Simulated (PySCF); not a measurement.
Pt: converge calculation

System: Pt (Fm-3m, 1 atom in the cell).
Method: Kohn-Sham DFT of a periodic cell in Gaussian orbitals, PBE, DZVP-MOLOPT-SR/GTH-PBE, no spin polarisation (PySCF 2.14.0).

The structure derives from an entry of the Crystallography Open Database. It belongs to a series of runs on one base structure; here: precision = 1e-06.

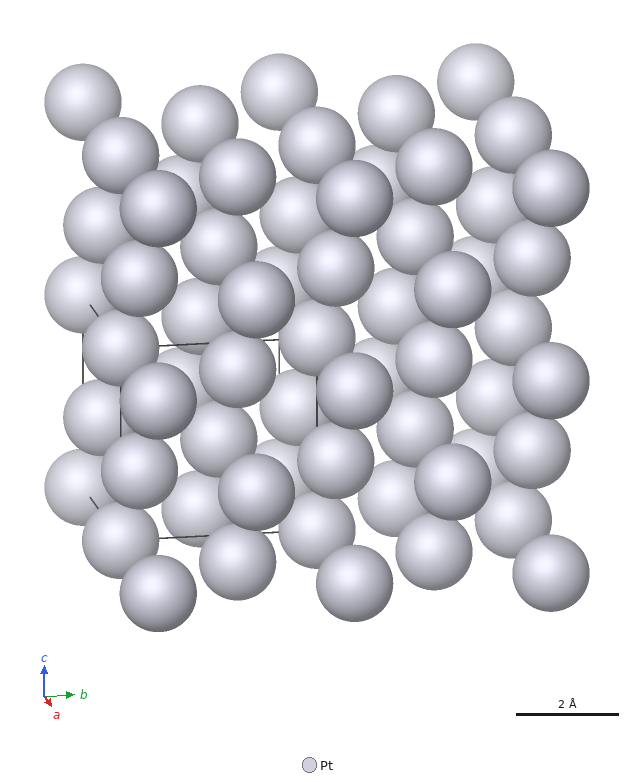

Figure 1. The input geometry (spheres-only view of the cell 4 times as large as that of the calculation, set on its symmetry axes, repeated 2 × 2 × 2, seen slightly off an axis). An atom can appear more than once, as a periodic image.

Input file
```python
import json
import numpy as np
from pyscf.pbc import gto, scf, dft, df

cell = gto.Cell()
cell.basis = 'DZVP-MOLOPT-SR-GTH-q18'
cell.pseudo = 'GTH-PBE-q18'
cell.fromfile('POSCAR', format='poscar')
cell.ke_cutoff = 108  # hartree
cell.exp_to_discard = 0.02
cell.precision = 1e-06
cell.space_group_symmetry = True
cell.symmorphic = False
cell.max_memory = 2940  # MB
cell.verbose = 4
cell.build()

res = {}
kpts = cell.make_kpts([6, 6, 6], space_group_symmetry=True, time_reversal_symmetry=True)
cell.space_group_symmetry = False  # the mesh holds the operations; no search on the supercells of the integral code
mf = dft.KRKS(cell, kpts, xc='pbe')
mf = mf.multigrid_numint()
mf = mf.smearing(sigma=0.00183747, method='fermi')  # hartree
mf.conv_tol = 1e-07
mf.max_cycle = 60

mf.kernel()
res.update(converged=bool(mf.converged), e_tot=mf.e_tot, nelec=cell.nelectron, nao=cell.nao, mesh=list(map(int, cell.mesh)), a=cell.lattice_vectors().tolist(), coords=cell.atom_coords().tolist(),
           mo_energy=[np.real(x).tolist() for x in mf.mo_energy], mo_occ=[np.real(x).tolist() for x in mf.mo_occ])
res.update(e_free=mf.e_free, e_zero=mf.e_zero)
res.update(kpts=kpts.kpts_scaled_ibz.tolist(), weights=kpts.weights_ibz.tolist())
res['parts'] = {k: float(np.real(v)) for k, v in mf.scf_summary.items() if np.isscalar(v)}
json.dump(res, open('results.json', 'w'))
if not mf.converged:
    raise SystemExit('SCF not converged')

print('levels (eV)')
for i, kp in enumerate(res['kpts'][:40]):
    print('k %7.4f %7.4f %7.4f  ' % tuple(kp), ' '.join('%.3f' % (x * 27.211386) for x in res['mo_energy'][i][:14]))

mf = mf.to_khf()  # unfold to the whole mesh
kpts = mf.kpts
# Mulliken populations
dm, s = np.asarray(mf.make_rdm1()), np.asarray(mf.get_ovlp())
sites = cell.aoslice_by_atom()[:, 2:]
tot = np.einsum('kij,kji->i', dm, s).real / len(kpts)
res['mulliken'] = [cell.atom_charge(i) - tot[a0:a1].sum() for i, (a0, a1) in enumerate(sites)]
print('Mulliken charges', np.round(res['mulliken'], 5))
res['meta_lowdin'] = mf.mulliken_meta()[1].tolist()
res['done'] = True
json.dump(res, open('results.json', 'w'))
```

File POSCAR
```
Pt
1.0
    0.0000000000      1.9609000000      1.9609000000
    1.9609000000      0.0000000000      1.9609000000
    1.9609000000      1.9609000000      0.0000000000
Pt
1
Direct
    0.0000000000      0.0000000000      0.0000000000
```

Run as:
```bash
OMP_NUM_THREADS=2 python -u run.py > log
```

What the program printed
```
Discarded 0 diffused primitive functions, 0 contracted functions
time reversal: False
k-points in IBZ                         weights
  0:  0.000000,  0.000000,  0.000000    1/216
  1:  0.500000,  0.500000,  0.000000    3/216
  2:  0.500000,  0.500000,  0.500000    4/216
  3:  0.666667,  0.666667, -0.000000    6/216
  4:  0.666667,  0.666667,  0.333333    12/216
  5:  0.666667,  0.666667,  0.666667    8/216
  6:  0.833333,  0.500000,  0.333333    12/216
  7:  0.833333,  0.500000,  0.500000    24/216
  8:  0.833333,  0.666667,  0.333333    24/216
  9:  0.833333,  0.666667,  0.500000    24/216
 10:  0.833333,  0.833333, -0.000000    6/216
 11:  0.833333,  0.833333,  0.166667    24/216
 12:  0.833333,  0.833333,  0.333333    24/216
 13:  0.833333,  0.833333,  0.500000    24/216
 14:  0.833333,  0.833333,  0.666667    12/216
 15:  0.833333,  0.833333,  0.833333    8/216

******** <class 'pyscf.pbc.scf.smearing.SmearingKsymAdaptedKRKS'> ********
method = SmearingKsymAdaptedKRKS
initial guess = minao
damping factor = 0
level_shift factor = 0
DIIS = <class 'pyscf.scf.diis.CDIIS'>
diis_start_cycle = 1
diis_space = 8
diis_damp = 0
SCF conv_tol = 1e-07
SCF conv_tol_grad = None
SCF max_cycles = 60
direct_scf = True
direct_scf_tol = 1e-13

******** PBC SCF flags ********
N kpts (BZ) = 216
N kpts (IBZ) = 16
Exchange divergence treatment (exxdiv) = ewald
    madelung (= occupied orbital energy shift) = 0.10310760895645238
    Total energy shift due to Ewald probe charge = -1/2 * Nelec*madelung = -0.927968480608
DF object = <pyscf.pbc.df.fft.FFTDF object>
XC functionals = pbe
small_rho_cutoff = 0
Uniform grid, mesh = [27 27 27]
Set gradient conv threshold to 0.000316228
nelec by numeric integration = 18.000000000000014
init E= -117.604687166678
    sigma = 0.00183747  Optimized mu = 0.824568557018  entropy = 0.290680436825
nelec by numeric integration = 18.000000000001382
    Total E(T) = -120.135560283696  Free energy = -120.136094400279  E0 = -120.135827341988
cycle= 1 E= -120.135560283696  delta_E= -2.53  |g|=  1.3  |ddm|= 17.5
    sigma = 0.00183747  Optimized mu = 0.949041180413  entropy = 0.14543530399
nelec by numeric integration = 18.000000000000657
    Total E(T) = -120.118973927852  Free energy = -120.11924116086  E0 = -120.119107544356
cycle= 2 E= -120.118973927852  delta_E= 0.0166  |g|= 1.39  |ddm|= 10.7
    sigma = 0.00183747  Optimized mu = 0.866055165495  entropy = 0.222758635655
nelec by numeric integration = 18.000000000001066
    Total E(T) = -120.193693211066  Free energy = -120.194102523377  E0 = -120.193897867222
cycle= 3 E= -120.193693211066  delta_E= -0.0747  |g|= 0.0619  |ddm|= 6.28
    sigma = 0.00183747  Optimized mu = 0.87033084053  entropy = 0.219687922214
nelec by numeric integration = 18.00000000000103
    Total E(T) = -120.193880078456  Free energy = -120.194283748422  E0 = -120.194081913439
cycle= 4 E= -120.193880078456  delta_E= -0.000187  |g|= 0.00363  |ddm|= 0.259
    sigma = 0.00183747  Optimized mu = 0.870025103073  entropy = 0.219816467642
nelec by numeric integration = 18.000000000001034
    Total E(T) = -120.193880371307  Free energy = -120.194284277472  E0 = -120.194082324389
cycle= 5 E= -120.193880371307  delta_E= -2.93e-07  |g|= 8.23e-05  |ddm|= 0.0155
    sigma = 0.00183747  Optimized mu = 0.870019053367  entropy = 0.219821926168
nelec by numeric integration = 18.00000000000104
    Total E(T) = -120.193880361568  Free energy = -120.194284277763  E0 = -120.194082319666
cycle= 6 E= -120.193880361568  delta_E= 9.74e-09  |g|= 2.98e-07  |ddm|= 0.00036
    sigma = 0.00183747  Optimized mu = 0.870019078631  entropy = 0.219821781795
nelec by numeric integration = 18.000000000001034
    Total E(T) = -120.193880361833  Free energy = -120.194284277763  E0 = -120.194082319798
Extra cycle  E= -120.193880361833  delta_E= -2.65e-10  |g|= 2.1e-07  |ddm|= 7.67e-06
converged SCF energy = -120.193880361833
levels (eV)
k  0.0000  0.0000  0.0000   -74.586 -29.260 -29.260 -29.260 13.434 19.845 19.845 19.845 22.017 22.017 43.650 46.847 46.847 46.847
k  0.5000  0.5000  0.0000   -74.548 -29.690 -29.431 -29.431 16.553 17.004 23.659 24.150 24.150 25.329 32.685 36.074 36.074 47.581
k  0.5000  0.5000  0.5000   -74.559 -29.713 -29.326 -29.326 16.307 19.784 19.784 23.062 23.696 23.696 29.569 44.493 44.493 48.676
k  0.6667  0.6667 -0.0000   -74.557 -29.586 -29.389 -29.389 16.837 17.594 21.497 22.623 22.623 23.207 38.677 38.677 39.283 45.808
k  0.6667  0.6667  0.3333   -74.549 -29.569 -29.567 -29.374 17.765 18.725 19.910 21.757 23.015 28.046 32.406 33.496 40.875 44.775
k  0.6667  0.6667  0.6667   -74.564 -29.602 -29.310 -29.310 16.142 20.044 20.044 20.314 22.824 22.824 34.416 46.438 46.438 48.386
k  0.8333  0.5000  0.3333   -74.547 -29.626 -29.497 -29.434 17.490 17.931 20.591 22.272 24.152 29.639 31.201 33.990 35.728 50.297
k  0.8333  0.5000  0.5000   -74.550 -29.644 -29.458 -29.405 17.103 17.679 21.233 22.491 23.904 26.671 32.557 36.163 37.890 46.340
k  0.8333  0.6667  0.3333   -74.550 -29.615 -29.503 -29.392 18.262 18.367 19.549 21.534 23.520 29.362 29.689 36.230 37.925 48.287
k  0.8333  0.6667  0.5000   -74.555 -29.599 -29.449 -29.366 17.894 18.312 19.290 22.068 22.615 25.635 34.973 36.544 40.066 48.703
k  0.8333  0.8333 -0.0000   -74.576 -29.371 -29.303 -29.303 14.838 18.989 20.606 20.606 21.102 22.390 42.838 44.322 44.322 45.554
k  0.8333  0.8333  0.1667   -74.565 -29.538 -29.342 -29.341 16.538 18.644 19.954 20.932 22.576 23.129 37.129 42.296 43.006 45.703
k  0.8333  0.8333  0.3333   -74.556 -29.668 -29.393 -29.353 17.058 19.187 20.412 20.560 23.756 26.093 30.273 40.400 42.055 45.621
k  0.8333  0.8333  0.5000   -74.558 -29.632 -29.408 -29.326 17.163 19.399 20.039 20.530 22.579 25.383 32.559 39.443 44.928 45.274
k  0.8333  0.8333  0.6667   -74.569 -29.484 -29.352 -29.288 15.971 18.976 20.151 20.853 21.156 23.204 39.099 40.487 47.306 47.834
k  0.8333  0.8333  0.8333   -74.579 -29.375 -29.277 -29.277 14.478 19.478 20.174 20.174 21.911 21.911 41.114 45.925 47.388 47.388
Mulliken charges [0.]
 ** Mulliken pop on meta-lowdin orthogonal AOs **
 ** Mulliken pop  **
pop of  0 Pt 5s           1.83942
pop of  0 Pt 6s           1.27009
pop of  0 Pt 7s           0.00863
pop of  0 Pt 5px          1.99989
pop of  0 Pt 5py          1.99989
pop of  0 Pt 5pz          1.99989
pop of  0 Pt 6px          0.03575
pop of  0 Pt 6py          0.03575
pop of  0 Pt 6pz          0.03575
pop of  0 Pt 5dxy         1.68496
pop of  0 Pt 5dyz         1.68496
pop of  0 Pt 5dz^2        1.82886
pop of  0 Pt 5dxz         1.68496
pop of  0 Pt 5dx2-y2      1.82886
pop of  0 Pt 6dxy         0.00918
pop of  0 Pt 6dyz         0.00918
pop of  0 Pt 6dz^2        0.00800
pop of  0 Pt 6dxz         0.00918
pop of  0 Pt 6dx2-y2      0.00800
pop of  0 Pt 5f-3         0.00229
pop of  0 Pt 5f-2         0.00662
pop of  0 Pt 5f-1         0.00177
pop of  0 Pt 5f+0         0.00306
pop of  0 Pt 5f+1         0.00177
pop of  0 Pt 5f+2         0.00100
pop of  0 Pt 5f+3         0.00229
 ** Mulliken atomic charges  **
charge of    0Pt =     -0.00000
```

Summary

| quantity | value |
| --- | --- |
| outcome | converged |
| space group (tolerance 0.01 Å) | Fm-3m (225) |
| electrons treated | 18 |
| free energy | −3270.6531 eV |
| total energy | −3270.6421 eV |
| Fermi energy | 23.674 eV |
| gap on the k-point mesh | none (metallic) |
| hardware | 2 threads of Arm Neoverse V1, 24 GiB of memory available, shared host |
| wall time | 11 min (CPU time 20 min) |
| peak memory | 3.9 GiB |

Notes

Spin–orbit coupling is left out, which matters for Pt.
